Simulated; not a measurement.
# InBi: structure and electronic properties, part 2 of 3

This session takes InBi and sets out to relax cell and atoms and compute bands, density of states and charges.

DFT LDA, scalar-relativistic, plane waves, PAW.

## 3. The relaxation

The COD entry's cell or inner coordinates are ideal or old and differ from later refinements, so a difference from it is no clean test against experiment.

Input file input.yaml:

```yaml
crystal:
  lattice:
    - [4.9589, 0.0, 0.0]
    - [0.0, 4.9589, 0.0]
    - [0.0, 0.0, 4.8396]
  atoms:
    - { symbol: In, position: [0.0, 0.0, 0.0] }
    - { symbol: In, position: [0.5, 0.5, 0.0] }
    - { symbol: Bi, position: [0.0, 0.5, 0.3918] }
    - { symbol: Bi, position: [0.5, 0.0, 0.6082] }
basis:
  ecutwfc: 420
kpoints:
  mp_grid: { grid: [8, 8, 10] }
hamiltonian:
  xc: lda
scf:
  occupations: { method: gaussian, width: 0.1 }
output:
  forces: true
  stress: true
  eigenvalues: true
relax:
  adjacent_minimum: "off"
  f_tol: 0.005
  max_steps: 80
  cell: { stress_tol: 0.05 }
```

Started as:

```
$ dft run input.yaml --threads 2 --pin off --max-ram 5120MiB --backend cpu --events-out ev --progress --plain --runs-dir out
```

Log:

```text
Warning: RAYON_NUM_THREADS=2 ignored (pool sized by the plan → 2); use --threads N
Engine: dft, x86_64-unknown-linux-gnu
Pseudopotentials: kind: paw
Pseudopotential: In, paw, valence charge 13, recommended cutoff 420 eV (normal), In.paw
Pseudopotential: Bi, paw, valence charge 15, recommended cutoff 420 eV (normal), Bi.paw
Functional definition: SPW92
  exchange = slater_x
  correlation = pw_c
Crystal: 4 atoms, lattice volume = 119.009 Å³
Basis set: ecut = 420 eV, 2325 PW (Γ)
Bands: 34, of which v1, the nominal top of the filled ones, is band 28 counted from 1 (27 counted from 0)
Symmetry: 16 space group operations
Space group: P4/nmm (ITA 129), of the structure as read, at distance tolerance 4.9e-5 Å
k-points: 90 of 640
Non-local potential: In, projectors of the file, l = 0: 2, l = 1: 2, l = 2: 2, l = 3: 2
Non-local potential: Bi, projectors of the file, l = 0: 2, l = 1: 2, l = 2: 2, l = 3: 2
PAW form: soft (Blöchl's): semilocal exchange-correlation on the pseudo side does not see the compensation charge
PAW frozen core: In, regenerated for the run's functional, and the local potential with it (the file was generated under x = pbe(κ = 0.804, μ = 0.2195149727645171), c = pbe(β = 0.06672455060314922))
PAW frozen core: Bi, regenerated for the run's functional, and the local potential with it (the file was generated under x = pbe(κ = 0.804, μ = 0.2195149727645171), c = pbe(β = 0.06672455060314922))
PAW one-centre angular grid: In, 590 points (default); XC on 64 Gauss nodes
PAW one-centre angular grid: Bi, 590 points (default); XC on 64 Gauss nodes
Initial density: superposition of atomic densities (neutral atoms: chi_scale 0, normalization atom), corrected by the library's trained network
Initial wavefunctions: pseudopotential atomic-orbital guess
Functional: x = slater, c = lda
SCF iter   1: F=—  HF=-35086.053974 eV  |F-HF|=—  |Δ(HF+E_count)|=         —  Δρ=5.59e-3  dr2=2.26e-2  ethr=1.77e-3  ⟨swp⟩=7.2  Hψ=13990  notcnv=0
preconditioner: auto → Kerker (q_TF=auto, 2.406 Å⁻¹)  [metal: Δε(μ)=0.042 eV  Ē_g=17.311 eV  σ=0.100 eV  W_gap=0.23  n_scr=26 (ndim 8)  ℏωp=25.5 eV  f_vac=0.000  D(μ)=1.03/eV (n_scr^D=0)]
SCF iter   2: F=—  HF=-35086.047758 eV  |F-HF|=—  |Δ(HF+E_count)|=   6.22e-3  Δρ=2.47e-3  dr2=4.62e-3  ethr=4.03e-5  ⟨swp⟩=2.0  Hψ=4715  notcnv=0
SCF iter   3: F=—  HF=-35086.046606 eV  |F-HF|=—  |Δ(HF+E_count)|=   1.15e-3  Δρ=5.09e-4  dr2=3.78e-4  ethr=8.25e-6  ⟨swp⟩=2.0  Hψ=3900  notcnv=0
SCF iter   4: F=—  HF=-35086.046554 eV  |F-HF|=—  |Δ(HF+E_count)|=   5.24e-5  Δρ=1.08e-4  dr2=2.09e-5  ethr=6.74e-7  ⟨swp⟩=2.0  Hψ=3647  notcnv=0
SCF iter   5: F=—  HF=-35086.046552 eV  |F-HF|=—  |Δ(HF+E_count)|=   1.70e-6  Δρ=3.35e-5  dr2=2.21e-6  ethr=3.74e-8  ⟨swp⟩=2.0  Hψ=4653  notcnv=0
SCF iter   6: F=—  HF=-35086.046552 eV  |F-HF|=—  |Δ(HF+E_count)|=   1.62e-7  Δρ=9.21e-6  dr2=1.55e-7  ethr=3.94e-9  ⟨swp⟩=2.0  Hψ=5449  notcnv=0
SCF iter   7: F=-35086.046552 eV  HF=-35086.046552 eV  |F-HF|=4.18e-9  |Δ(HF+E_count)|=   1.16e-8  Δρ=2.52e-6  dr2=9.22e-9  ethr=1.79e-10  ⟨swp⟩=8.3  Hψ=12118  notcnv=0
SCF 1 converged in 7 iterations: F = -35086.046552 eV  dr2 = 9.22e-9
relax step   1: F+E_penalty+E_count = -35086.04655221 eV  Δ(F+E_penalty+E_count) = +0.000e0 eV  max|allowed force component| = 3.217e-2 eV/Å  Δτ_max = 0.0000 Å  P = -2.153 GPa  Ω = 119.009 Å³  (7 SCF iters, dr2 threshold 1.00e-7 eV, accepted)
Crystal: 4 atoms, lattice volume = 111.992 Å³
Basis set: ecut = 420 eV, 2149 PW (Γ)
Initial density: handed on by an earlier stage of this run
Initial wavefunctions: those handed on with the density
iter 1 solved again at ethr=5.01e-6 eV; its pass at ethr=3.10e-3 eV (dr2=2.81e-3 eV) is discarded
SCF iter   1: F=—  HF=-35086.087465 eV  |F-HF|=—  |Δ(HF+E_count)|=         —  Δρ=1.36e-3  dr2=3.32e-3  ethr=5.01e-6  ⟨swp⟩=3.0  Hψ=18746  notcnv=0
preconditioner: auto → Kerker (q_TF=auto, 2.431 Å⁻¹)  [metal: Δε(μ)=0.049 eV  Ē_g=17.525 eV  σ=0.100 eV  W_gap=0.26  n_scr=26 (ndim 8)  ℏωp=26.3 eV  f_vac=0.000  D(μ)=0.94/eV (n_scr^D=0)]
SCF iter   2: F=—  HF=-35086.086819 eV  |F-HF|=—  |Δ(HF+E_count)|=   6.46e-4  Δρ=8.11e-4  dr2=1.36e-3  ethr=5.01e-6  ⟨swp⟩=2.0  Hψ=5571  notcnv=0
SCF iter   3: F=—  HF=-35086.086455 eV  |F-HF|=—  |Δ(HF+E_count)|=   3.64e-4  Δρ=1.72e-4  dr2=7.44e-5  ethr=2.42e-6  ⟨swp⟩=2.7  Hψ=5337  notcnv=0
SCF iter   4: F=—  HF=-35086.086424 eV  |F-HF|=—  |Δ(HF+E_count)|=   3.12e-5  Δρ=4.19e-5  dr2=4.28e-6  ethr=1.33e-7  ⟨swp⟩=2.0  Hψ=3489  notcnv=0
SCF iter   5: F=—  HF=-35086.086423 eV  |F-HF|=—  |Δ(HF+E_count)|=   9.47e-7  Δρ=1.75e-5  dr2=4.18e-7  ethr=7.65e-9  ⟨swp⟩=2.1  Hψ=4586  notcnv=0
SCF iter   6: F=-35086.086422 eV  HF=-35086.086422 eV  |F-HF|=6.18e-9  |Δ(HF+E_count)|=   1.50e-7  Δρ=3.58e-6  dr2=1.89e-8  ethr=7.14e-10  ⟨swp⟩=6.6  Hψ=13484  notcnv=0
SCF 2 converged in 6 iterations: F = -35086.086422 eV  dr2 = 1.89e-8
relax step   2: F+E_penalty+E_count = -35086.08642245 eV  Δ(F+E_penalty+E_count) = -3.987e-2 eV  max|allowed force component| = 6.087e-2 eV/Å  Δτ_max = 0.0153 Å  P = +0.811 GPa  Ω = 111.992 Å³  energy of the carried Pulay correction = +1.034e-3 eV  (6 SCF iters, dr2 threshold 4.00e-7 eV, accepted)
Crystal: 4 atoms, lattice volume = 113.642 Å³
Basis set: ecut = 420 eV, 2205 PW (Γ)
iter 1 solved again at ethr=2.31e-7 eV; its pass at ethr=3.10e-3 eV (dr2=1.29e-4 eV) is discarded
SCF iter   1: F=—  HF=-35086.091114 eV  |F-HF|=—  |Δ(HF+E_count)|=         —  Δρ=3.68e-4  dr2=1.27e-4  ethr=2.31e-7  ⟨swp⟩=2.6  Hψ=19327  notcnv=0
preconditioner: auto → Kerker (q_TF=auto, 2.425 Å⁻¹)  [metal: Δε(μ)=0.071 eV  Ē_g=17.491 eV  σ=0.100 eV  W_gap=0.37  n_scr=26 (ndim 8)  ℏωp=26.1 eV  f_vac=0.000  D(μ)=0.87/eV (n_scr^D=0)]
SCF iter   2: F=—  HF=-35086.091091 eV  |F-HF|=—  |Δ(HF+E_count)|=   2.34e-5  Δρ=2.23e-4  dr2=4.68e-5  ethr=2.27e-7  ⟨swp⟩=1.8  Hψ=4185  notcnv=0
SCF iter   3: F=—  HF=-35086.091082 eV  |F-HF|=—  |Δ(HF+E_count)|=   9.20e-6  Δρ=4.03e-5  dr2=2.85e-6  ethr=8.35e-8  ⟨swp⟩=2.0  Hψ=5458  notcnv=0
SCF iter   4: F=-35086.091081 eV  HF=-35086.091081 eV  |F-HF|=2.25e-7  |Δ(HF+E_count)|=   4.62e-7  Δρ=1.09e-5  dr2=3.54e-7  ethr=7.14e-10  ⟨swp⟩=4.0  Hψ=14502  notcnv=0
SCF 3 converged in 4 iterations: F = -35086.091081 eV  dr2 = 3.54e-7
relax step   3: F+E_penalty+E_count = -35086.09108116 eV  Δ(F+E_penalty+E_count) = -4.659e-3 eV  max|allowed force component| = 7.828e-4 eV/Å  Δτ_max = 0.0032 Å  P = -0.019 GPa  Ω = 113.642 Å³  energy of the carried Pulay correction = +7.851e-4 eV  (4 SCF iters, dr2 threshold 4.00e-7 eV, accepted)
Crystal: 4 atoms, lattice volume = 113.661 Å³
iter 1 solved again at ethr=1.45e-7 eV; its pass at ethr=3.10e-3 eV (dr2=8.14e-5 eV) is discarded
SCF iter   1: F=—  HF=-35086.091534 eV  |F-HF|=—  |Δ(HF+E_count)|=         —  Δρ=9.51e-5  dr2=1.53e-5  ethr=1.45e-7  ⟨swp⟩=3.0  Hψ=17613  notcnv=0
preconditioner: auto → Kerker (q_TF=auto, 2.425 Å⁻¹)  [metal: Δε(μ)=0.068 eV  Ē_g=17.485 eV  σ=0.100 eV  W_gap=0.37  n_scr=26 (ndim 8)  ℏωp=26.1 eV  f_vac=0.000  D(μ)=0.86/eV (n_scr^D=0)]
SCF iter   2: F=—  HF=-35086.091535 eV  |F-HF|=—  |Δ(HF+E_count)|=   6.05e-7  Δρ=6.18e-5  dr2=6.97e-6  ethr=2.74e-8  ⟨swp⟩=1.0  Hψ=3060  notcnv=0
SCF iter   3: F=—  HF=-35086.091533 eV  |F-HF|=—  |Δ(HF+E_count)|=   1.58e-6  Δρ=8.28e-6  dr2=1.08e-7  ethr=1.24e-8  ⟨swp⟩=2.0  Hψ=3497  notcnv=0
SCF iter   4: F=-35086.091533 eV  HF=-35086.091533 eV  |F-HF|=1.42e-9  |Δ(HF+E_count)|=   1.19e-8  Δρ=2.89e-6  dr2=1.04e-8  ethr=1.02e-10  ⟨swp⟩=6.2  Hψ=12954  notcnv=0
SCF 4 converged in 4 iterations: F = -35086.091533 eV  dr2 = 1.04e-8
relax step   4: F+E_penalty+E_count = -35086.09153298 eV  Δ(F+E_penalty+E_count) = -4.518e-4 eV  max|allowed force component| = 9.307e-3 eV/Å  Δτ_max = 0.0004 Å  P = -0.020 GPa  Ω = 113.661 Å³  energy of the carried Pulay correction = +7.822e-4 eV  (4 SCF iters, dr2 threshold 5.73e-8 eV, accepted)
Crystal: 4 atoms, lattice volume = 113.716 Å³
Basis set: ecut = 420 eV, 2213 PW (Γ)
iter 1 solved again at ethr=2.67e-7 eV; its pass at ethr=3.10e-3 eV (dr2=1.50e-4 eV) is discarded
SCF iter   1: F=—  HF=-35086.091844 eV  |F-HF|=—  |Δ(HF+E_count)|=         —  Δρ=1.75e-4  dr2=2.73e-5  ethr=2.67e-7  ⟨swp⟩=3.0  Hψ=17697  notcnv=0
preconditioner: auto → Kerker (q_TF=auto, 2.424 Å⁻¹)  [metal: Δε(μ)=0.034 eV  Ē_g=17.485 eV  σ=0.100 eV  W_gap=0.19  n_scr=26 (ndim 8)  ℏωp=26.1 eV  f_vac=0.000  D(μ)=0.86/eV (n_scr^D=0)]
SCF iter   2: F=—  HF=-35086.091840 eV  |F-HF|=—  |Δ(HF+E_count)|=   3.21e-6  Δρ=1.06e-4  dr2=1.29e-5  ethr=4.88e-8  ⟨swp⟩=1.0  Hψ=3060  notcnv=0
SCF iter   3: F=—  HF=-35086.091845 eV  |F-HF|=—  |Δ(HF+E_count)|=   4.52e-6  Δρ=1.88e-5  dr2=9.75e-7  ethr=2.30e-8  ⟨swp⟩=1.7  Hψ=3342  notcnv=0
SCF iter   4: F=—  HF=-35086.091843 eV  |F-HF|=—  |Δ(HF+E_count)|=   2.11e-6  Δρ=6.21e-6  dr2=6.76e-8  ethr=1.74e-9  ⟨swp⟩=2.1  Hψ=3779  notcnv=0
SCF iter   5: F=-35086.091843 eV  HF=-35086.091843 eV  |F-HF|=1.00e-9  |Δ(HF+E_count)|=   9.92e-9  Δρ=1.86e-6  dr2=3.68e-9  ethr=2.25e-11  ⟨swp⟩=6.1  Hψ=13133  notcnv=0
SCF 5 converged in 5 iterations: F = -35086.091843 eV  dr2 = 3.68e-9
relax step   5: F+E_penalty+E_count = -35086.09184272 eV  Δ(F+E_penalty+E_count) = -3.097e-4 eV  max|allowed force component| = 1.187e-2 eV/Å  Δτ_max = 0.0037 Å  P = -0.005 GPa  Ω = 113.716 Å³  energy of the carried Pulay correction = +7.740e-4 eV  (5 SCF iters, dr2 threshold 1.26e-8 eV, accepted)
Crystal: 4 atoms, lattice volume = 113.814 Å³
Basis set: ecut = 420 eV, 2229 PW (Γ)
iter 1 solved again at ethr=8.74e-8 eV; its pass at ethr=3.10e-3 eV (dr2=4.89e-5 eV) is discarded
SCF iter   1: F=—  HF=-35086.091934 eV  |F-HF|=—  |Δ(HF+E_count)|=         —  Δρ=1.99e-4  dr2=3.16e-5  ethr=8.74e-8  ⟨swp⟩=3.0  Hψ=17397  notcnv=0
preconditioner: auto → Kerker (q_TF=auto, 2.424 Å⁻¹)  [metal: Δε(μ)=0.012 eV  Ē_g=17.487 eV  σ=0.100 eV  W_gap=0.07  n_scr=26 (ndim 8)  ℏωp=26.0 eV  f_vac=0.000  D(μ)=0.86/eV (n_scr^D=0)]
SCF iter   2: F=—  HF=-35086.091927 eV  |F-HF|=—  |Δ(HF+E_count)|=   6.40e-6  Δρ=1.09e-4  dr2=8.98e-6  ethr=5.64e-8  ⟨swp⟩=2.1  Hψ=5529  notcnv=0
SCF iter   3: F=—  HF=-35086.091936 eV  |F-HF|=—  |Δ(HF+E_count)|=   8.84e-6  Δρ=1.92e-5  dr2=5.79e-7  ethr=1.60e-8  ⟨swp⟩=2.0  Hψ=4478  notcnv=0
SCF iter   4: F=—  HF=-35086.091928 eV  |F-HF|=—  |Δ(HF+E_count)|=   8.45e-6  Δρ=5.21e-6  dr2=7.45e-8  ethr=1.03e-9  ⟨swp⟩=2.1  Hψ=3676  notcnv=0
SCF iter   5: F=-35086.091928 eV  HF=-35086.091928 eV  |F-HF|=2.47e-9  |Δ(HF+E_count)|=   1.77e-8  Δρ=1.77e-6  dr2=5.36e-9  ethr=1.57e-11  ⟨swp⟩=3.1  Hψ=13398  notcnv=0
SCF 6 converged in 5 iterations: F = -35086.091928 eV  dr2 = 5.36e-9
relax step   6: F+E_penalty+E_count = -35086.09192767 eV  Δ(F+E_penalty+E_count) = -8.495e-5 eV  max|allowed force component| = 2.111e-3 eV/Å  Δτ_max = 0.0061 Å  P = +0.001 GPa  Ω = 113.814 Å³  energy of the carried Pulay correction = +7.594e-4 eV  (5 SCF iters, dr2 threshold 8.81e-9 eV, accepted)
Initial wavefunctions: pseudopotential atomic-orbital guess (no wavefunctions were taken with the density)
iter 1 solved again at ethr=2.53e-8 eV; its pass at ethr=3.10e-3 eV (dr2=1.42e-5 eV) is discarded
SCF iter   1: F=—  HF=-35086.091172 eV  |F-HF|=—  |Δ(HF+E_count)|=         —  Δρ=6.27e-5  dr2=7.15e-7  ethr=2.53e-8  ⟨swp⟩=3.9  Hψ=23433  notcnv=0
SCF iter   2: F=—  HF=-35086.091169 eV  |F-HF|=—  |Δ(HF+E_count)|=   2.59e-6  Δρ=3.18e-5  dr2=1.72e-7  ethr=1.28e-9  ⟨swp⟩=2.4  Hψ=4997  notcnv=0
SCF iter   3: F=—  HF=-35086.091169 eV  |F-HF|=—  |Δ(HF+E_count)|=   1.40e-7  Δρ=4.86e-6  dr2=6.69e-9  ethr=3.07e-10  ⟨swp⟩=2.3  Hψ=5415  notcnv=0
SCF iter   4: F=—  HF=-35086.091169 eV  |F-HF|=—  |Δ(HF+E_count)|=  5.53e-10  Δρ=3.78e-7  dr2=1.45e-10  ethr=1.19e-11  ⟨swp⟩=2.2  Hψ=4116  notcnv=0
SCF iter   5: F=-35086.091169 eV  HF=-35086.091169 eV  |F-HF|=7.28e-12  |Δ(HF+E_count)|=  1.38e-10  Δρ=1.01e-7  dr2=1.00e-11  ethr=1.00e-12  ⟨swp⟩=5.9  Hψ=12640  notcnv=0
SCF 7 converged in 5 iterations: F = -35086.091169 eV  dr2 = 1.00e-11
relax step   7: F+E_penalty+E_count = -35086.09116907 eV  Δ(F+E_penalty+E_count) = +7.586e-4 eV  max|allowed force component| = 2.125e-3 eV/Å  Δτ_max = 0.0000 Å  P = +0.000 GPa  Ω = 113.814 Å³  stress off target by 6.42e-3 GPa  SCF on the basis re-selected at this cell (its energy is not comparable with the rows above)  (5 SCF iters)
basis re-selected at this cell: Δ(F+E_penalty+E_count) = +7.586e-4 eV, ΔP = -0.000 GPa vs the last step (what re-selecting the basis moved, of the pressure what is left beyond the Pulay correction that the steps carried, after the strain that the cell walked since its last selection, with what the two solves' SCF thresholds leave and, on support functions, any second-order correction that the steps lacked; it is no measure of the basis error at this ecutwfc). This SCF's stress stands 6.42e-3 GPa from its target on what of the cell is left free (relax.cell.stress_tol is 5.00e-2 GPa) and its largest allowed force component is 2.13e-3 eV/Å (relax.f_tol is 5.00e-3 eV/Å): within both
SCF converged after 5 iterations
Free energy (F): -35086.091169 eV
Harris-Foulkes:  -35086.091169 eV  (|F-HF|=7.28e-12)
Internal energy: -35086.086847 eV  (E = F + TS)
E sigma→0 (E₀):  -35086.089008 eV
Entropy (-TS):   -0.004322 eV (-1.080 meV/atom)
Fermi energy:    10.668450 eV
--- Per-component energies (eV) ---
  E_band       = -222.763891
  E_kinetic    = 1094.001196
  E_local      = -5053.114909  (includes V_loc(G=0)·N_el)
  E_nonlocal   = 1865.201578
  E_hartree    = 1771.435938
  E_xc         = -730.624657
  E_vxc        = -494.469886  (∫ρ·V_xc dr)
  E_paw        = -28731.844604  (= ΣΔE_a)
  E_vpaw       = -1177.252641  (= ΣTr[D̂ρ^β])
  E_aug_tail   = -0.001001  (compensation charges beyond the density's cutoff)
  E_ewald      = -5301.699692
  E_core_change = 0.559303  (= ΣΔE_core)
  E_smearing   = -0.004322  (= −TS)
  E_closure    = 0.000000  (closes the sum)
  Σ components = -35086.091169   (vs F -35086.091169, Δ=0.00e0)
--- Forces (eV/Å), atoms counted from 1 ---
  atom   1  In     0.00000000     0.00000000     0.00000000
  atom   2  In     0.00000000     0.00000000     0.00000000
  atom   3  Bi     0.00000000     0.00000000    -0.00212521
  atom   4  Bi     0.00000000     0.00000000     0.00212521
  max |Σ_I F_I| component: 4.34e-19 eV/Å
--- Stress (GPa, compression-positive) ---
       -0.003179       0.000000       0.000000
        0.000000      -0.003179       0.000000
        0.000000       0.000000       0.006420
  P = ⅓ Tr σ = 0.0000 GPa (0.000 kbar)
--- Band table (eV; the first three rows and the last of 90) ---
  k-point 0: bands = ["-11.9653", "-11.9397", "-11.8954", "-11.8954", "-11.8946", "-11.8946", "-11.8909", "-11.8698", "-11.8685", "-11.8148", "-3.9461", "-3.9403", "-3.8243", "-3.7973", "-3.7973", "-3.7043", "-3.7043", "-3.6641", "-3.6575", "-3.5411", "-1.8792", "1.0325", "5.7777", "7.1903", "7.1903", "7.9996", "8.3032", "11.4290", "11.9190", "11.9190", "13.6512", "13.6512", "14.0952", "14.5272"]
  k-point 1: bands = ["-11.9651", "-11.9395", "-11.8954", "-11.8954", "-11.8946", "-11.8946", "-11.8905", "-11.8693", "-11.8686", "-11.8149", "-3.9462", "-3.9404", "-3.8227", "-3.7993", "-3.7993", "-3.7050", "-3.7050", "-3.6632", "-3.6576", "-3.5411", "-1.8323", "0.9776", "5.4882", "7.2655", "7.2655", "8.0330", "8.7493", "11.2184", "11.7460", "11.7460", "13.5988", "13.5988", "13.7134", "14.8172"]
  k-point 2: bands = ["-11.9648", "-11.9390", "-11.8954", "-11.8954", "-11.8947", "-11.8947", "-11.8894", "-11.8688", "-11.8682", "-11.8152", "-3.9464", "-3.9403", "-3.8189", "-3.8044", "-3.8044", "-3.7067", "-3.7067", "-3.6608", "-3.6576", "-3.5410", "-1.6969", "0.8146", "4.9771", "7.4880", "7.4880", "8.1271", "9.6495", "10.8755", "11.2391", "11.2391", "12.9972", "13.6357", "13.6357", "15.4078"]
  k-point 89: bands = ["-11.9150", "-11.9150", "-11.8995", "-11.8995", "-11.8968", "-11.8968", "-11.8950", "-11.8950", "-11.8514", "-11.8514", "-3.9244", "-3.9244", "-3.8549", "-3.8549", "-3.7438", "-3.7438", "-3.6923", "-3.6923", "-3.6318", "-3.6318", "0.1915", "0.1915", "5.5901", "5.5901", "6.2551", "6.2551", "6.7761", "6.7761", "15.2230", "15.2230", "16.3603", "16.3603", "17.6234", "17.6234"]
--- Relaxed structure (6 steps of the walk, 6 accepted, 1 SCFs on fresh bases) ---
  F+E_penalty+E_count = -35086.09116907 eV   max|allowed force component| = 2.125e-3 eV/Å   (the final SCF, on the basis selected at the relaxed cell)
  cell:  # Å, volume = 113.8138 Å³
    - [4.828633157517371, -9.950837852058e-34, 0.0]
    - [-9.950837852058e-34, 4.828633157517371, 0.0]
    - [0.0, 0.0, 4.881424811409151]
  atoms:
    - { symbol: In, position: [2.0101619502254528e-36, 3.792758396651798e-38, 8.681055083852693e-20] }
    - { symbol: In, position: [0.5, 0.5, 8.6810550838527e-20] }
    - { symbol: Bi, position: [-2.0860171181584774e-36, 0.5, 0.39368703740187977] }
    - { symbol: Bi, position: [0.5, 3.792758396651194e-38, 0.6063129625981201] }
```

Wall time 2.6 min (2 threads of Intel Xeon at 2.50GHz (Skylake/Cascade Lake), shared host); peak memory 0.6 GiB.

Step by step:

| step | E - E(step 1) (eV/cell) | largest force component (eV/Å) | pressure (GPa) | volume (Å³) |
| --- | --- | --- | --- | --- |
| 1 | 0.0000 | 0.0322 | -2.15 | 119.01 |
| 2 | -0.0399 | 0.0609 | 0.81 | 111.99 |
| 3 | -0.0445 | 0.0008 | -0.02 | 113.64 |
| 4 | -0.0450 | 0.0093 | -0.02 | 113.66 |
| 5 | -0.0453 | 0.0119 | 0.00 | 113.72 |
| 6 | -0.0454 | 0.0021 | 0.00 | 113.81 |
| 7 | -0.0446 | 0.0021 | 0.00 | 113.81 |

Step 1 is the start. Step 7 repeats the geometry before it on a plane-wave basis chosen anew for that cell, so its energy need not be comparable with the rows above.

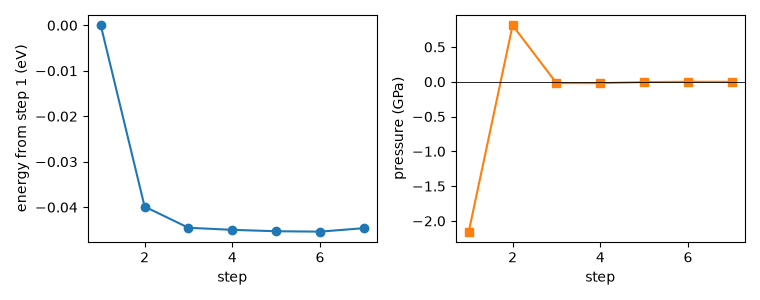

Energy and pressure along the relaxation.

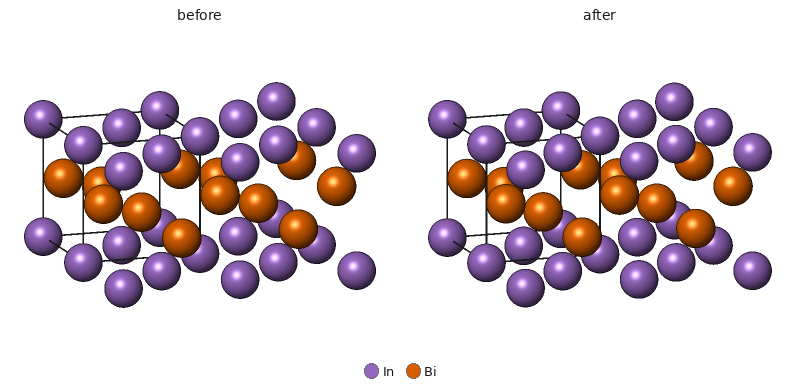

The structure before (left) and after (right) the relaxation, drawn at the same scale.

|  | before | after | change |
| --- | --- | --- | --- |
| a (Å) | 4.959 | 4.829 | -2.6 % |
| b (Å) | 4.959 | 4.829 | -2.6 % |
| c (Å) | 4.840 | 4.881 | +0.9 % |
| volume (Å³/atom) | 29.75 | 28.45 | -4.4 % |
| shortest distance (Å) | 3.121 | 3.086 | -1.1 % |
| space group (0.01 Å) | P4/nmm | P4/nmm | same |

The run keeps the 16 symmetry operations of the start, so it could not have lowered the symmetry.

[end of part 2 of 3]
